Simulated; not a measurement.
# ZrN2 (singlet): PBE, PBE0, B3LYP, wB97M-V, B2PLYP, RKS PBE0 over displaced geometries, def2-SVP

How well do these functionals follow the top wave-function level for ZrN2 (singlet) over displaced geometries?

Method: def2-SVP, all electrons in the functionals, frozen cores in the correlation of double hybrids and RPA; program: unnamed code, Gaussian basis.

To be run: PBE, PBE0, B3LYP, wB97M-V, B2PLYP, RKS PBE0, at charge 0, singlet; displaced geometry v1; displaced geometry v2 (not every functional at every point).

19 further runs of the same task are left out: 12 that didn't finish, 7 set aside as unsound or not needed.

### Step 1. What is computed

The geometry is a PBE0/def2-TZVP stationary point (not a proven minimum). No spin-orbit coupling is included. Elements past krypton take def2 core potentials.

3 atoms, charge 0, spin multiplicity 1.

Atoms are counted from 1 here; the program's logs count them from 0.

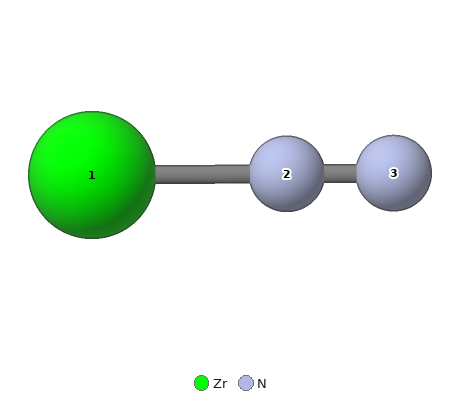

The geometry (zirconium green, nitrogen light blue); atoms are numbered from 1 in the order of the file.

Coordinates:

```xyz
3
N2Zr
Zr    0.0000    0.0000    1.7418
N     0.0000    0.0000   -0.3085
N     0.0000    0.0000   -1.4332
```

No dispersion term is added; wB97M-V holds VV10 nonlocal correlation. B3LYP takes the VWN-RPA correlation.

The geometry shown and the zero of energy belong to the point charge 0, singlet. The yardstick, UCCSD(T), and other wave-function levels (R restricted, U unrestricted, valence and pair active spaces) come from earlier runs.

### Step 2. PBE, charge 0, singlet

Input file in.yaml:

```yaml
crystal:
  periodic: [false, false, false]
  atoms:
    - {symbol: Zr, position_ang: [0.000000, 0.000000, 1.741771]}
    - {symbol: N, position_ang: [0.000000, 0.000000, -0.308549]}
    - {symbol: N, position_ang: [0.000000, 0.000000, -1.433222]}
basis:
  gaussian: {orbitals: def2-SVP}
magnetization: {spin_polarized: true, initial_magnetization: 0}
hamiltonian: {xc: {name: PBE}}
output: {orbitals: {seedname: orbitals}}
```

The run is started by

```console
$ dft run in.yaml --threads 1 --pin off --events-out ev --progress --plain --max-ram 2393MiB
```

Log (excerpt; [...] marks lines left out):

```text
Functional definition: PBE
  name "PBE"
  cite "Perdew, Burke & Ernzerhof, Phys. Rev. Lett. 77, 3865 (1996) doi:10.1103/PhysRevLett.77.3865"
  parent pbe
[...]
622 factors; their error is unknown
[...]
mean field -4251.88101102 eV, -156.2537451264 hartree, gradient 1.7e-5 eV, S^2 1.701957; 28 other end points of the search recorded, 0 dependent functions left out
reference -4251.88104904 eV, -156.2537465236 hartree; 13, 13 occupied and 46, 46 virtual orbitals, 622 factors
Total energy: -4251.88104904 eV, -156.2537465236 hartree
```

Run time: 71 s. Hardware: 1 thread of Arm Neoverse V1, shared host.

From the report: ⟨S²⟩ of the determinant 1.702 (pure singlet: 0.00). The determinant is far from a pure spin state, so its energy mixes those of several spin states (harmless only where they are near-degenerate, as at dissociation).

### Step 3. PBE, displaced geometry v1

Input file in.yaml:

```yaml
crystal:
  periodic: [false, false, false]
  atoms:
    - {symbol: Zr, position_ang: [-0.015433, -0.009008, 1.763411]}
    - {symbol: N, position_ang: [-0.016266, -0.025151, -0.298062]}
    - {symbol: N, position_ang: [0.031698, 0.034159, -1.465349]}
basis:
  gaussian: {orbitals: def2-SVP}
magnetization: {spin_polarized: true, initial_magnetization: 0}
hamiltonian: {xc: {name: PBE}}
output: {orbitals: {seedname: orbitals}}
```

Same command.

Log (excerpt; [...] marks lines left out):

```text
Functional definition: PBE
  name "PBE"
  cite "Perdew, Burke & Ernzerhof, Phys. Rev. Lett. 77, 3865 (1996) doi:10.1103/PhysRevLett.77.3865"
  parent pbe
[...]
622 factors; their error is unknown
[...]
mean field -4251.91580242 eV, -156.2550236869 hartree, gradient 1.9e-6 eV, S^2 1.721230; 29 other end points of the search recorded, 0 dependent functions left out
reference -4251.91584039 eV, -156.2550250823 hartree; 13, 13 occupied and 46, 46 virtual orbitals, 622 factors
Total energy: -4251.91584039 eV, -156.2550250823 hartree
```

It took 4.3 min on 1 thread of Arm Neoverse V1, shared host.

From the report: ⟨S²⟩ of the determinant 1.721 (pure singlet: 0.00). The determinant is far from a pure spin state, so its energy mixes those of several spin states (harmless only where they are near-degenerate, as at dissociation).

From charge 0, singlet: -0.8 kcal/mol.

### Step 4. PBE, displaced geometry v2

Input file in.yaml:

```yaml
crystal:
  periodic: [false, false, false]
  atoms:
    - {symbol: Zr, position_ang: [0.084376, 0.005225, 1.736769]}
    - {symbol: N, position_ang: [-0.080498, 0.013599, -0.301958]}
    - {symbol: N, position_ang: [-0.003878, -0.018825, -1.434811]}
basis:
  gaussian: {orbitals: def2-SVP}
magnetization: {spin_polarized: true, initial_magnetization: 0}
hamiltonian: {xc: {name: PBE}}
output: {orbitals: {seedname: orbitals}}
```

The command is unchanged.

Log (excerpt; [...] marks lines left out):

```text
Functional definition: PBE
  name "PBE"
  cite "Perdew, Burke & Ernzerhof, Phys. Rev. Lett. 77, 3865 (1996) doi:10.1103/PhysRevLett.77.3865"
  parent pbe
[...]
622 factors; their error is unknown
[...]
mean field -4251.89219850 eV, -156.2541562587 hartree, gradient 4.4e-6 eV, S^2 1.705175; 27 other end points of the search recorded, 0 dependent functions left out
reference -4251.89223670 eV, -156.2541576628 hartree; 13, 13 occupied and 46, 46 virtual orbitals, 622 factors
Total energy: -4251.89223670 eV, -156.2541576628 hartree
```

Wall time 3.5 min (1 thread of Arm Neoverse V1, shared host).

From the report: ⟨S²⟩ of the determinant 1.705 (pure singlet: 0.00). The determinant is far from a pure spin state, so its energy mixes those of several spin states (harmless only where they are near-degenerate, as at dissociation).

From charge 0, singlet: -0.3 kcal/mol.

### Step 5. PBE0, charge 0, singlet

Input file in.yaml:

```yaml
crystal:
  periodic: [false, false, false]
  atoms:
    - {symbol: Zr, position_ang: [0.000000, 0.000000, 1.741771]}
    - {symbol: N, position_ang: [0.000000, 0.000000, -0.308549]}
    - {symbol: N, position_ang: [0.000000, 0.000000, -1.433222]}
basis:
  gaussian: {orbitals: def2-SVP}
magnetization: {spin_polarized: true, initial_magnetization: 0}
hamiltonian: {xc: {name: PBE0}}
output: {forces: true, orbitals: {seedname: orbitals}}
```

The command is unchanged.

Log (excerpt; [...] marks lines left out):

```text
Functional definition: PBE0
  name "PBE0"
  cite "Adamo & Barone, J. Chem. Phys. 110, 6158 (1999) doi:10.1063/1.478522"
  cite "Perdew, Burke & Ernzerhof, Phys. Rev. Lett. 77, 3865 (1996) doi:10.1103/PhysRevLett.77.3865"
  parent pbe
[...]
614 factors; integrals over basis functions are off by at most 1.3e-3 eV
[...]
mean field -4250.82781344 eV, -156.2150408295 hartree, gradient 8.6e-6 eV, S^2 1.707379; 27 other end points of the search recorded, 0 dependent functions left out
[...]
reference -4250.82784115 eV, -156.2150418476 hartree; 13, 13 occupied and 46, 46 virtual orbitals, 614 factors
Total energy: -4250.82784115 eV, -156.2150418476 hartree
Atom 0 at     0.000000     0.000000     1.741771 Å, force    -0.000000     0.000000     0.162731 eV/Å
Atom 1 at     0.000000     0.000000    -0.308549 Å, force     0.000000    -0.000000     1.133539 eV/Å
Atom 2 at     0.000000     0.000000    -1.433222 Å, force    -0.000000    -0.000000    -1.296270 eV/Å
Dipole moment:     0.000000    -0.000000     0.489397 e Å
```

It took 69 s on 1 thread of Arm Neoverse V1, shared host.

From the report: ⟨S²⟩ of the determinant 1.707 (pure singlet: 0.00). The determinant is far from a pure spin state, so its energy mixes those of several spin states (harmless only where they are near-degenerate, as at dissociation).

Orbitals, density, ELF and potential are computed afterwards from the orbital file.

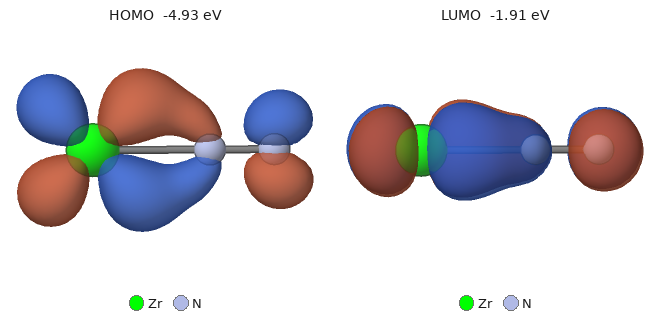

PBE0/def2-SVP orbitals (alpha spin) near the gap, drawn at the value that encloses 70 % of each; the two colours are the two signs.

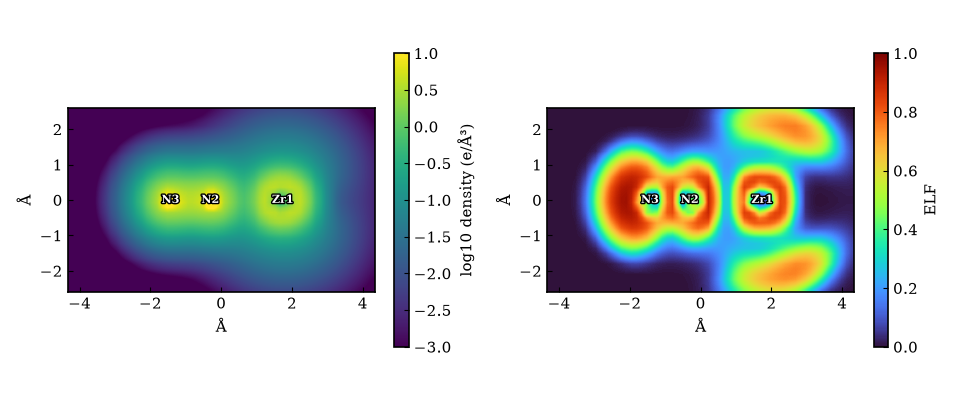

Density (left) and ELF (right) in a plane through or near 3 of the atoms.

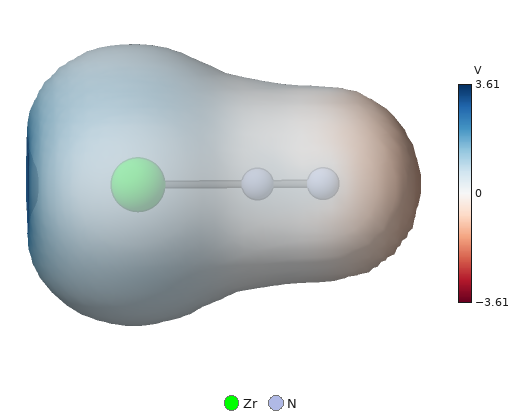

Electrostatic potential on the surface of density 0.002 e/bohr³; red is low, blue high. It runs from -1.02 V near N3 to 3.61 V near Zr1.

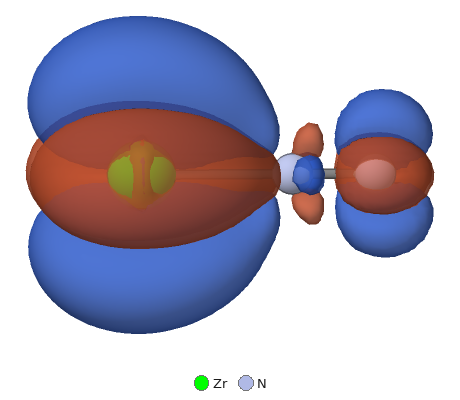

Spin density at ±0.02 e/Å³ (alpha excess blue, beta excess red).

### Step 6. PBE0, displaced geometry v1

Input file in.yaml:

```yaml
crystal:
  periodic: [false, false, false]
  atoms:
    - {symbol: Zr, position_ang: [-0.015433, -0.009008, 1.763411]}
    - {symbol: N, position_ang: [-0.016266, -0.025151, -0.298062]}
    - {symbol: N, position_ang: [0.031698, 0.034159, -1.465349]}
basis:
  gaussian: {orbitals: def2-SVP}
magnetization: {spin_polarized: true, initial_magnetization: 0}
hamiltonian: {xc: {name: PBE0}}
output: {orbitals: {seedname: orbitals}}
```

The command is unchanged.

Log (excerpt; [...] marks lines left out):

```text
Functional definition: PBE0
  name "PBE0"
  cite "Adamo & Barone, J. Chem. Phys. 110, 6158 (1999) doi:10.1063/1.478522"
  cite "Perdew, Burke & Ernzerhof, Phys. Rev. Lett. 77, 3865 (1996) doi:10.1103/PhysRevLett.77.3865"
  parent pbe
[...]
612 factors; integrals over basis functions are off by at most 1.7e-3 eV
[...]
mean field -4250.76313029 eV, -156.2126637675 hartree, gradient 1.4e-6 eV, S^2 1.734935; 19 other end points of the search recorded, 0 dependent functions left out
reference -4250.76315796 eV, -156.2126647842 hartree; 13, 13 occupied and 46, 46 virtual orbitals, 612 factors
Total energy: -4250.76315796 eV, -156.2126647842 hartree
```

Run time: 2.3 min. Hardware: 1 thread of Arm Neoverse V1, shared host.

From the report: ⟨S²⟩ of the determinant 1.735 (pure singlet: 0.00). The determinant is far from a pure spin state, so its energy mixes those of several spin states (harmless only where they are near-degenerate, as at dissociation).

From charge 0, singlet: +1.5 kcal/mol.

### Step 7. PBE0, displaced geometry v2

Input file in.yaml:

```yaml
crystal:
  periodic: [false, false, false]
  atoms:
    - {symbol: Zr, position_ang: [0.084376, 0.005225, 1.736769]}
    - {symbol: N, position_ang: [-0.080498, 0.013599, -0.301958]}
    - {symbol: N, position_ang: [-0.003878, -0.018825, -1.434811]}
basis:
  gaussian: {orbitals: def2-SVP}
magnetization: {spin_polarized: true, initial_magnetization: 0}
hamiltonian: {xc: {name: PBE0}}
output: {forces: true, orbitals: {seedname: orbitals}}
```

The command is unchanged.

Log (excerpt; [...] marks lines left out):

```text
Functional definition: PBE0
  name "PBE0"
  cite "Adamo & Barone, J. Chem. Phys. 110, 6158 (1999) doi:10.1063/1.478522"
  cite "Perdew, Burke & Ernzerhof, Phys. Rev. Lett. 77, 3865 (1996) doi:10.1103/PhysRevLett.77.3865"
  parent pbe
[...]
614 factors; integrals over basis functions are off by at most 1.4e-3 eV
[...]
mean field -4250.81389351 eV, -156.2145292813 hartree, gradient 1.4e-10 eV, S^2 1.713080; 20 other end points of the search recorded, 0 dependent functions left out
[...]
reference -4250.81392140 eV, -156.2145303062 hartree; 13, 13 occupied and 46, 46 virtual orbitals, 614 factors
Total energy: -4250.81392140 eV, -156.2145303062 hartree
Atom 0 at     0.084376     0.005225     1.736769 Å, force    -0.117389     0.027758     0.137549 eV/Å
Atom 1 at    -0.080498     0.013599    -0.301958 Å, force     0.345760    -0.077499    -0.094575 eV/Å
Atom 2 at    -0.003878    -0.018825    -1.434811 Å, force    -0.228371     0.049741    -0.042975 eV/Å
Dipole moment:     0.034657    -0.000581     0.514556 e Å
```

Run time: 6.1 min. Hardware: 1 thread of Arm Neoverse V1, shared host.

From the report: ⟨S²⟩ of the determinant 1.713 (pure singlet: 0.00). The determinant is far from a pure spin state, so its energy mixes those of several spin states (harmless only where they are near-degenerate, as at dissociation).

From charge 0, singlet: +0.3 kcal/mol.

### Step 8. B3LYP, charge 0, singlet

Input file in.yaml:

```yaml
crystal:
  periodic: [false, false, false]
  atoms:
    - {symbol: Zr, position_ang: [0.000000, 0.000000, 1.741771]}
    - {symbol: N, position_ang: [0.000000, 0.000000, -0.308549]}
    - {symbol: N, position_ang: [0.000000, 0.000000, -1.433222]}
basis:
  gaussian: {orbitals: def2-SVP}
magnetization: {spin_polarized: true, initial_magnetization: 0}
hamiltonian: {xc: {name: B3LYP}}
```

The command is unchanged.

Log (excerpt; [...] marks lines left out):

```text
Functional definition: B3LYP
  name "B3LYP"
  cite "Stephens, Devlin, Chabalowski & Frisch, J. Phys. Chem. 98, 11623 (1994) doi:10.1021/j100096a001"
  cite "Becke, Phys. Rev. A 38, 3098 (1988) doi:10.1103/PhysRevA.38.3098"
  cite "Lee, Yang & Parr, Phys. Rev. B 37, 785 (1988) doi:10.1103/PhysRevB.37.785"
  cite "Vosko, Wilk & Nusair, Can. J. Phys. 58, 1200 (1980) doi:10.1139/p80-159"
[...]
614 factors; integrals over basis functions are off by at most 1.3e-3 eV
[...]
mean field -4254.99955285 eV, -156.3683494251 hartree, gradient 4.0e-6 eV, S^2 1.607360; 24 other end points of the search recorded, 0 dependent functions left out
reference -4254.99974814 eV, -156.3683566018 hartree; 13, 13 occupied and 46, 46 virtual orbitals, 614 factors
Total energy: -4254.99974814 eV, -156.3683566018 hartree
```

It took 69 s on 1 thread of Arm Neoverse V1, shared host.

From the report: ⟨S²⟩ of the determinant 1.607 (pure singlet: 0.00). The determinant is far from a pure spin state, so its energy mixes those of several spin states (harmless only where they are near-degenerate, as at dissociation).

### Step 9. B3LYP, displaced geometry v1

Input file in.yaml:

```yaml
crystal:
  periodic: [false, false, false]
  atoms:
    - {symbol: Zr, position_ang: [-0.015433, -0.009008, 1.763411]}
    - {symbol: N, position_ang: [-0.016266, -0.025151, -0.298062]}
    - {symbol: N, position_ang: [0.031698, 0.034159, -1.465349]}
basis:
  gaussian: {orbitals: def2-SVP}
magnetization: {spin_polarized: true, initial_magnetization: 0}
hamiltonian: {xc: {name: B3LYP}}
```

The command is unchanged.

Log (excerpt; [...] marks lines left out):

```text
Functional definition: B3LYP
  name "B3LYP"
  cite "Stephens, Devlin, Chabalowski & Frisch, J. Phys. Chem. 98, 11623 (1994) doi:10.1021/j100096a001"
  cite "Becke, Phys. Rev. A 38, 3098 (1988) doi:10.1103/PhysRevA.38.3098"
  cite "Lee, Yang & Parr, Phys. Rev. B 37, 785 (1988) doi:10.1103/PhysRevB.37.785"
  cite "Vosko, Wilk & Nusair, Can. J. Phys. 58, 1200 (1980) doi:10.1139/p80-159"
[...]
612 factors; integrals over basis functions are off by at most 1.7e-3 eV
[...]
mean field -4254.96176854 eV, -156.3669608771 hartree, gradient 5.0e-6 eV, S^2 1.641179; 21 other end points of the search recorded, 0 dependent functions left out
reference -4254.96196414 eV, -156.3669680655 hartree; 13, 13 occupied and 46, 46 virtual orbitals, 612 factors
Total energy: -4254.96196414 eV, -156.3669680655 hartree
```

Run time: 2.5 min. Hardware: 1 thread of Arm Neoverse V1, shared host.

From the report: ⟨S²⟩ of the determinant 1.641 (pure singlet: 0.00). The determinant is far from a pure spin state, so its energy mixes those of several spin states (harmless only where they are near-degenerate, as at dissociation).

From charge 0, singlet: +0.9 kcal/mol.

### Step 10. B3LYP, displaced geometry v2

Input file in.yaml:

```yaml
crystal:
  periodic: [false, false, false]
  atoms:
    - {symbol: Zr, position_ang: [0.084376, 0.005225, 1.736769]}
    - {symbol: N, position_ang: [-0.080498, 0.013599, -0.301958]}
    - {symbol: N, position_ang: [-0.003878, -0.018825, -1.434811]}
basis:
  gaussian: {orbitals: def2-SVP}
magnetization: {spin_polarized: true, initial_magnetization: 0}
hamiltonian: {xc: {name: B3LYP}}
```

Same command.

Log (excerpt; [...] marks lines left out):

```text
Functional definition: B3LYP
  name "B3LYP"
  cite "Stephens, Devlin, Chabalowski & Frisch, J. Phys. Chem. 98, 11623 (1994) doi:10.1021/j100096a001"
  cite "Becke, Phys. Rev. A 38, 3098 (1988) doi:10.1103/PhysRevA.38.3098"
  cite "Lee, Yang & Parr, Phys. Rev. B 37, 785 (1988) doi:10.1103/PhysRevB.37.785"
  cite "Vosko, Wilk & Nusair, Can. J. Phys. 58, 1200 (1980) doi:10.1139/p80-159"
[...]
614 factors; integrals over basis functions are off by at most 1.4e-3 eV
[...]
mean field -4254.99031191 eV, -156.3680098268 hartree, gradient 9.1e-6 eV, S^2 1.613826; 21 other end points of the search recorded, 0 dependent functions left out
reference -4254.99050721 eV, -156.3680170037 hartree; 13, 13 occupied and 46, 46 virtual orbitals, 614 factors
Total energy: -4254.99050721 eV, -156.3680170037 hartree
```

Wall time 3.1 min (1 thread of Arm Neoverse V1, shared host).

From the report: ⟨S²⟩ of the determinant 1.614 (pure singlet: 0.00). The determinant is far from a pure spin state, so its energy mixes those of several spin states (harmless only where they are near-degenerate, as at dissociation).

From charge 0, singlet: +0.2 kcal/mol.

### Step 11. wB97M-V, charge 0, singlet

Input file in.yaml:

```yaml
crystal:
  periodic: [false, false, false]
  atoms:
    - {symbol: Zr, position_ang: [0.000000, 0.000000, 1.741771]}
    - {symbol: N, position_ang: [0.000000, 0.000000, -0.308549]}
    - {symbol: N, position_ang: [0.000000, 0.000000, -1.433222]}
basis:
  gaussian: {orbitals: def2-SVP}
magnetization: {spin_polarized: true, initial_magnetization: 0}
hamiltonian: {xc: {name: wB97M-V}}
output: {forces: true, orbitals: {seedname: orbitals}}
```

Same command.

Log (excerpt; [...] marks lines left out):

```text
Functional definition: wB97M-V
  name "wB97M-V"
  cite "Mardirossian & Head-Gordon, J. Chem. Phys. 144, 214110 (2016) doi:10.1063/1.4952647"
  cite "Becke, J. Chem. Phys. 107, 8554 (1997) doi:10.1063/1.475007"
  cite "Vydrov & Van Voorhis, J. Chem. Phys. 133, 244103 (2010) doi:10.1063/1.3521275"
  # Of w^i u^j: cxij and so on, Table III.
[...]
  gx(w, u) = 1 - cx + cx01*u + cx10*w
  gss(w, u) = css00 + css04*u^4 + css10*w + css20*w^2 + css43*w^4*u^3
  gos(w, u) = cos00 + cos10*w + (cos20 + cos21*u)*w^2 + (cos60 + cos61*u)*w^6
[...]
      + integral(e_c_pw_mod_opposite_spin*gos(b97_w_opposite, b97_u_opposite)) + vv10(b, c)
614 factors; integrals over basis functions are off by at most 1.3e-3 eV
148 factors; integrals over basis functions are off by at most 6.9e-5 eV
[...]
mean field -4251.23076735 eV, -156.2298491124 hartree, gradient 1.7e-5 eV, S^2 1.322272; 16 other end points of the search recorded, 0 dependent functions left out
[...]
reference -4251.23080918 eV, -156.2298506497 hartree; 13, 13 occupied and 46, 46 virtual orbitals, 614 factors
Total energy: -4251.23080918 eV, -156.2298506497 hartree
Atom 0 at     0.000000     0.000000     1.741771 Å, force    -0.000000    -0.000000     0.572280 eV/Å
Atom 1 at     0.000000     0.000000    -0.308549 Å, force     0.000000    -0.000000    -0.299281 eV/Å
Atom 2 at     0.000000     0.000000    -1.433222 Å, force    -0.000000    -0.000000    -0.272999 eV/Å
Dipole moment:     0.000000    -0.000000     0.341127 e Å
```

Wall time 3.3 min (1 thread of Arm Neoverse V1, shared host); peak memory 0.31 GiB.

From the report: ⟨S²⟩ of the determinant 1.322 (pure singlet: 0.00). The determinant is far from a pure spin state, so its energy mixes those of several spin states (harmless only where they are near-degenerate, as at dissociation).

### Step 12. wB97M-V, displaced geometry v1

Input file in.yaml:

```yaml
crystal:
  periodic: [false, false, false]
  atoms:
    - {symbol: Zr, position_ang: [-0.015433, -0.009008, 1.763411]}
    - {symbol: N, position_ang: [-0.016266, -0.025151, -0.298062]}
    - {symbol: N, position_ang: [0.031698, 0.034159, -1.465349]}
basis:
  gaussian: {orbitals: def2-SVP}
magnetization: {spin_polarized: true, initial_magnetization: 0}
hamiltonian: {xc: {name: wB97M-V}}
output: {orbitals: {seedname: orbitals}}
```

The command is unchanged.

Log:

```text
Functional definition: wB97M-V
  name "wB97M-V"
  cite "Mardirossian & Head-Gordon, J. Chem. Phys. 144, 214110 (2016) doi:10.1063/1.4952647"
  cite "Becke, J. Chem. Phys. 107, 8554 (1997) doi:10.1063/1.475007"
  cite "Vydrov & Van Voorhis, J. Chem. Phys. 133, 244103 (2010) doi:10.1063/1.3521275"
  # Of w^i u^j: cxij and so on, Table III.
  parameter omega = 0.3/bohr
  parameter cx = 0.15
  parameter cx01 = 1.007
  parameter cx10 = 0.259
  parameter css00 = 0.443
  parameter css04 = -1.437
  parameter css10 = -4.535
  parameter css20 = -3.390
  parameter css43 = 4.278
  parameter cos00 = 1.000
  parameter cos10 = 1.358
  parameter cos20 = 2.924
  parameter cos21 = -8.812
  parameter cos60 = -1.390
  parameter cos61 = 9.142
  parameter b = 6.0
  parameter c = 0.01
  gx(w, u) = 1 - cx + cx01*u + cx10*w
  gss(w, u) = css00 + css04*u^4 + css10*w + css20*w^2 + css43*w^4*u^3
  gos(w, u) = cos00 + cos10*w + (cos20 + cos21*u)*w^2 + (cos60 + cos61*u)*w^6
  exchange = spin_sum(e_x_unif_sr(omega)*gx(b97_w, b97_u_x)) + cx*exact_x_sr(omega) + exact_x_lr(omega)
  correlation = spin_sum(e_c_pw_mod_same_spin*gss(b97_w, b97_u_same))
      + integral(e_c_pw_mod_opposite_spin*gos(b97_w_opposite, b97_u_opposite)) + vv10(b, c)
612 factors; integrals over basis functions are off by at most 1.7e-3 eV
148 factors; integrals over basis functions are off by at most 6.9e-5 eV
mean field evaluation 1: about -4241.7832 eV, gradient 3.3e1 eV
mean field evaluation 2: about -4143.5839 eV, gradient 1.4e2 eV
mean field evaluation 4: about -4250.0313 eV, gradient 9.3e0 eV
mean field evaluation 8: about -4250.6427 eV, gradient 5.8e-1 eV
mean field evaluation 16: about -4250.6599 eV, gradient 1.5e-2 eV
mean field evaluation 32: about -4250.6599 eV, gradient 1.4e-4 eV
mean field evaluation 64: about -4250.7408 eV, gradient 1.0e-1 eV
mean field evaluation 96: about -4250.4655 eV, gradient 6.7e-1 eV
mean field evaluation 128: about -4251.1164 eV, gradient 6.2e-1 eV
Error: SIGTERM received: run cancelled behind 144 evaluations of the mean field
```

Run time: 7.7 min. Hardware: 1 thread of Arm Neoverse V1, shared host.

The run was cut at its time limit; it gives no energy for the table.

[end of part 1 of 2]
